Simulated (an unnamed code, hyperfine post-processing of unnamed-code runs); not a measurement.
# Reading the 7Li spectrum of LiFePO4

Calculated values: DFT, PBEsol+U, plane-wave PAW, default files (PAW set soft_2), collinear spin, scalar-relativistic (unnamed code), contact and point-dipole shifts scaled to 298 K with Θ = 0 K (a pure Curie law); spin-only moments, above the ordering temperature.

```cif
data_structure
_symmetry_space_group_name_H-M 'P 1'
_symmetry_Int_Tables_number 1
_cell_length_a 5.1553
_cell_length_b 5.1553
_cell_length_c 8.2033
_cell_angle_alpha 92.271
_cell_angle_beta 92.271
_cell_angle_gamma 120.161
_cell_volume 187.91
loop_
_atom_site_label
_atom_site_type_symbol
_atom_site_fract_x
_atom_site_fract_y
_atom_site_fract_z
_atom_site_occupancy
Fe1 Fe 0.61535 0.29503 0.80560 1
Fe2 Fe 0.29503 0.61535 0.30560 1
P3 P 0.66439 0.27738 0.19454 1
P4 P 0.27738 0.66439 0.69454 1
O5 O 0.61340 0.53143 0.25661 1
O6 O 0.88983 0.25138 0.31502 1
O7 O 0.81581 0.36489 0.02960 1
O8 O 0.36951 0.96961 0.17580 1
O9 O 0.53143 0.61340 0.75661 1
O10 O 0.25138 0.88983 0.81502 1
O11 O 0.36489 0.81581 0.52960 1
O12 O 0.96961 0.36951 0.67580 1
Li13 Li 0.79991 0.05755 0.51422 1
Li14 Li 0.05755 0.79991 0.01422 1
```

7Li MAS at 9.4 T (155.6 MHz), 20 kHz, 298 K; contact and dipolar shift alone, no orbital or quadrupolar part; lines under 1.5 % of the strongest are left out. NMR lines, with heights relative to the strongest:

```tsv
position (ppm)	intensity
-964.4	4.6
-835.8	13
-707.2	31
-578.7	53
-450.1	61
-321.5	56
-193.0	40
-64.4	78
64.2	96
192.8	100
321.3	88
449.9	75
578.5	73
707.1	42
835.6	17
964.2	5.5
```

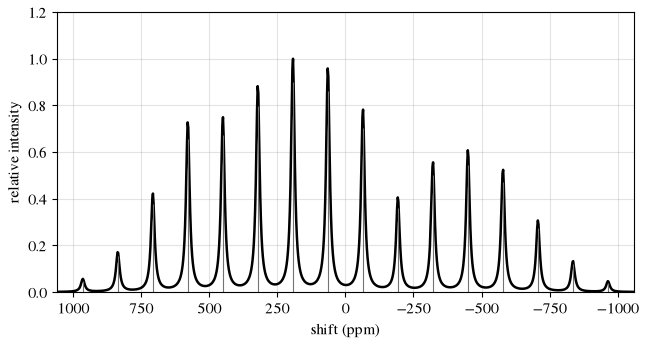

The NMR spectrum, broadened with Lorentzians of width 16 ppm; bars mark the lines.

**Question.** Which lines are isotropic ones rather than spinning sidebands, and which Li atoms give them?

Sidebands are spaced by 129 ppm (the spinning rate over the resonance of 155.6 MHz). An isotropic line need not be the tallest: it is the area-weighted centre of its own family of sidebands, and the one that stays put when the rate is changed. Isotropic shifts: 64 ppm for atom 13 and the 1 atom equivalent to it (3 Fe through links of 93° (1), 103° (1) and 117° (1)), reduced anisotropy -899 ppm.

The run (unnamed code, SCF and fields at the nuclei, PBEsol+U, spin-polarised, LiFePO4, 14 atoms, k-mesh 6×6×3, cutoff 420 eV) took 71 s on 4 threads of Arm Neoverse V1, shared host.

[Logs are printed without paths, hosts, clocks, repeated set-up lines and the standing remarks that a program may print on its own settings, such as how far it seeks lower states.]

[Hosts, paths, dates, database ids (printed as entryN), source tags and the programs' standing remarks are cut or masked in the printed files.]
